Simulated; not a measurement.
## Run report: PtSe2, single-point calculation

PtSe2 (P-3m1, 3 atoms in the cell), computed with DFT, PBE, dispersion d3bj, plane waves, PAW, no spin polarisation.

The structure derives from an entry of the Crystallography Open Database. Figures and captions count atoms from 1; the log counts them from 0 in places.

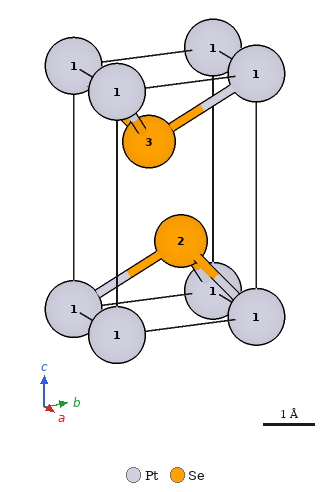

*The structure as given in the input (ball-and-stick view of the cell of the calculation, seen slightly off an axis; atoms are numbered from 1 in the order of the input).*

Near neighbours in the crystal (not all of them lie inside the picture): Pt has 6 Se at 2.53 Å; Se has 3 Pt at 2.53 Å.

**Input file**
```yaml
crystal:
  lattice:
    - [3.7663956503, 0.0, 0.0]
    - [-1.8831978252, 3.2617943139, 0.0]
    - [0.0, 0.0, 4.8460135102]
  atoms:
    - { symbol: Pt, position: [0.0, 0.0, 0.0] }
    - { symbol: Se, position: [0.3333333333, 0.6666666667, 0.2653134748] }
    - { symbol: Se, position: [0.6666666667, 0.3333333333, 0.7346865252] }
basis:
  ecutwfc: 300
  ecutrho_ratio: 4
kpoints:
  mp_grid: { grid: [6, 6, 4] }
hamiltonian:
  xc: pbe
  dispersion: d3bj
scf:
  occupations: { method: gaussian, width: 0.05 }
output:
  forces: true
  stress: true
  eigenvalues: true
```

Launch command:
```bash
dft run input.yaml --threads 1 --pin off --max-ram 2560MiB --backend cpu --events-out ev --progress --plain --runs-dir out
```

**Output**
```
Warning: basis.ecutwfc = 300 eV is below the records' recommended 420 eV, and the density's cutoff is lower with it unless basis.ecutrho_ratio is high enough to keep the records' density cutoff: compare with a run at a higher cutoff
Warning: basis.ecutrho_ratio = 4 (ecutrho = 1200 eV) is below the records' recommended 1680 eV
Engine: dft, x86_64-unknown-linux-gnu
Pseudopotentials: kind: paw
Pseudopotential: Pt, paw, valence charge 18, recommended cutoff 420 eV (normal), Pt.paw
Pseudopotential: Se, paw, valence charge 16, recommended cutoff 420 eV (normal), Se.paw
Functional definition: PBE
  parameter kappa = 0.804
  parameter beta = 0.06672455060314922
  exchange = pbe_x(kappa = kappa, mu = beta*pi^2/3)
  correlation = pbe_c(beta = beta)
Crystal: 3 atoms, lattice volume = 59.534 Å³
Basis set: ecut = 300 eV, 721 PW (Γ), exchange–correlation on 48×48×60 points (8 copies of the dense FFT grid, shifted against one another)
Bands: 30, of which v1, the nominal top of the filled ones, is band 25 counted from 1 (24 counted from 0)
Symmetry: 12 space group operations
Space group: P-3m1 (ITA 164), of the structure as read, at distance tolerance 3.9e-5 Å
k-points: 24 of 144
Non-local potential: Pt, projectors of the file, l = 0: 3, l = 1: 2, l = 2: 2, l = 3: 1
Non-local potential: Se, projectors of the file, l = 0: 2, l = 1: 2, l = 2: 3, l = 3: 1
PAW form: soft (Blöchl's): semilocal exchange-correlation on the pseudo side does not see the compensation charge
PAW one-centre angular grid: Pt, 590 points (default); XC on 64 Gauss nodes
PAW one-centre angular grid: Se, 590 points (default); XC on 64 Gauss nodes
Initial density: superposition of atomic densities (neutral atoms: chi_scale 0, normalization atom), corrected by the library's trained network
Initial wavefunctions: pseudopotential atomic-orbital guess
Functional: x = pbe(κ = 0.804, μ = 0.2195149727645171), c = pbe(β = 0.06672455060314922)
SCF iter   1: F=—  HF=-23463.516273 eV  |F-HF|=—  |Δ(HF+E_count)|=         —  Δρ=5.56e-3  dr2=8.09e-3  ethr=1.77e-3  ⟨swp⟩=5.8  Hψ=2696  notcnv=0
preconditioner: auto → LDOS  [insulator: Δε(μ)=0.132 eV  Ē_g=10.097 eV  σ=0.050 eV  W_gap=0.65  n_scr=22 (ndim 8)  ℏωp=22.6 eV  f_vac=0.022  D(μ)=1.36/eV (n_scr^D=8)  ε∞_Penn≈6.0  β→1.0]
SCF iter   2: F=—  HF=-23463.516820 eV  |F-HF|=—  |Δ(HF+E_count)|=   5.48e-4  Δρ=1.83e-3  dr2=1.59e-3  ethr=1.62e-5  ⟨swp⟩=2.0  Hψ=1611  notcnv=0  defer=21
SCF iter   3: F=—  HF=-23463.514932 eV  |F-HF|=—  |Δ(HF+E_count)|=   1.89e-3  Δρ=3.65e-4  dr2=6.75e-5  ethr=3.18e-6  ⟨swp⟩=2.0  Hψ=1300  notcnv=0  defer=21
SCF iter   4: F=—  HF=-23463.514956 eV  |F-HF|=—  |Δ(HF+E_count)|=   2.37e-5  Δρ=1.03e-4  dr2=1.10e-5  ethr=1.35e-7  ⟨swp⟩=2.0  Hψ=1204  notcnv=0  defer=21
SCF iter   5: F=—  HF=-23463.514955 eV  |F-HF|=—  |Δ(HF+E_count)|=   3.26e-7  Δρ=3.21e-5  dr2=4.82e-7  ethr=2.19e-8  ⟨swp⟩=2.0  Hψ=913  notcnv=0  defer=21
SCF iter   6: F=-23463.514956 eV  HF=-23463.514956 eV  |F-HF|=5.25e-9  |Δ(HF+E_count)|=   4.50e-7  Δρ=6.12e-6  dr2=3.15e-8  ethr=2.00e-10  ⟨swp⟩=6.9  Hψ=2844  notcnv=0
SCF 1 converged in 6 iterations: F = -23463.514956 eV  dr2 = 3.15e-8
  greatest PAW one-centre occupation: 1.000 electrons in one spin orbital (limit 2), on the Pt atom at site 0 (counted from 0), in its partial waves of l = 0
SCF converged after 6 iterations
Free energy (F): -23463.514956 eV
Harris-Foulkes:  -23463.514956 eV  (|F-HF|=5.25e-9)
Internal energy: -23463.513247 eV  (E = F + TS)
E sigma→0 (E₀):  -23463.514101 eV
Entropy (-TS):   -0.001709 eV (-0.570 meV/atom)
Fermi energy:    13.604353 eV
--- Per-component energies (eV) ---
  E_band       = -941.574100
  E_kinetic    = 876.264946
  E_local      = -6487.721059  (includes V_loc(G=0)·N_el)
  E_nonlocal   = -988.863950
  E_hartree    = 3009.424276
  E_xc         = -471.098268
  E_vxc        = -500.480911  (∫ρ·V_xc dr)
  E_paw        = -13280.429855  (= ΣΔE_a)
  E_vpaw       = 140.371092  (= ΣTr[D̂ρ^β])
  E_aug_tail   = 0.001898  (compensation charges beyond the density's cutoff)
  E_ewald      = -6119.624136
  E_disp       = -1.467099  (pairwise vdW)
  E_smearing   = -0.001709  (= −TS)
  E_closure    = -0.000000  (closes the sum)
  Σ components = -23463.514956   (vs F -23463.514956, Δ=0.00e0)
--- Forces (eV/Å), atoms counted from 1 ---
  atom   1  Pt     0.00000000    -0.00000000     0.00000000
  atom   2  Se     0.00000000    -0.00000000     0.00027864
  atom   3  Se    -0.00000000     0.00000000    -0.00027864
  max |Σ_I F_I| component: 2.31e-18 eV/Å
--- Stress (GPa, compression-positive) ---
        0.007576       0.000000       0.000000
        0.000000       0.007576      -0.000000
        0.000000      -0.000000      -0.016338
  P = ⅓ Tr σ = -0.0004 GPa (-0.004 kbar)
--- Band table (eV; the first three rows and the last of 24) ---
  k-point 0: bands = ["-85.8028", "-40.0078", "-40.0078", "-39.9219", "-35.0696", "-35.0696", "-35.0649", "-35.0649", "-35.0624", "-35.0624", "-35.0572", "-35.0572", "-35.0563", "-35.0554", "-2.0521", "1.0068", "6.4858", "7.4069", "7.4069", "9.8317", "9.8317", "11.1323", "12.6079", "12.6079", "14.3584", "14.6951", "14.6951", "17.0130", "17.7221", "20.9558"]
  k-point 1: bands = ["-85.8028", "-40.0057", "-40.0057", "-39.9184", "-35.0685", "-35.0685", "-35.0637", "-35.0637", "-35.0609", "-35.0609", "-35.0561", "-35.0561", "-35.0554", "-35.0535", "-1.7561", "0.3407", "7.3950", "7.4584", "7.4584", "9.8090", "9.8090", "11.0775", "12.2187", "12.2187", "12.9813", "15.3151", "15.3151", "17.6410", "19.0351", "20.7052"]
  k-point 2: bands = ["-85.8028", "-40.0065", "-40.0065", "-39.9197", "-35.0668", "-35.0668", "-35.0666", "-35.0666", "-35.0588", "-35.0588", "-35.0579", "-35.0579", "-35.0570", "-35.0551", "-1.1273", "-0.5916", "7.5118", "7.5118", "8.5993", "9.7856", "9.7856", "10.6885", "11.8994", "11.9101", "11.9101", "15.9328", "15.9328", "18.6083", "20.1439", "20.2795"]
  k-point 23: bands = ["-85.8025", "-40.0121", "-40.0121", "-39.9177", "-35.0663", "-35.0660", "-35.0660", "-35.0652", "-35.0588", "-35.0588", "-35.0588", "-35.0583", "-35.0539", "-35.0539", "0.0230", "0.0230", "7.2149", "7.2149", "7.6659", "9.1922", "9.3313", "9.3313", "10.1827", "11.1469", "11.1469", "15.9225", "15.9225", "20.2144", "21.2309", "21.2309"]
```

**Results in brief**

| quantity | value |
| --- | --- |
| outcome | converged |
| space group (tolerance 0.01 Å) | P-3m1 (164) |
| electrons treated | 50 |
| free energy | −23463.5150 eV |
| Fermi energy | 13.604 eV |
| gap on the k-point mesh | none (metallic) |
| pressure | 0.00 GPa |
| largest force (length of the vector) | under 0.001 eV/Å |
| hardware | 1 thread of Intel Xeon @ 2.70GHz, 189 GiB of memory available, shared host |
| wall time | 2.8 s |
| peak memory | 0.34 GiB |

**Remarks**

Settings chosen away from the usual ones: no spin polarisation. These settings are looser than, or depart from, a standard set-up, so the numbers are not reference values for this system. The program warns: the cutoff is below the recommended one. Spin–orbit coupling is left out, which matters for Pt.
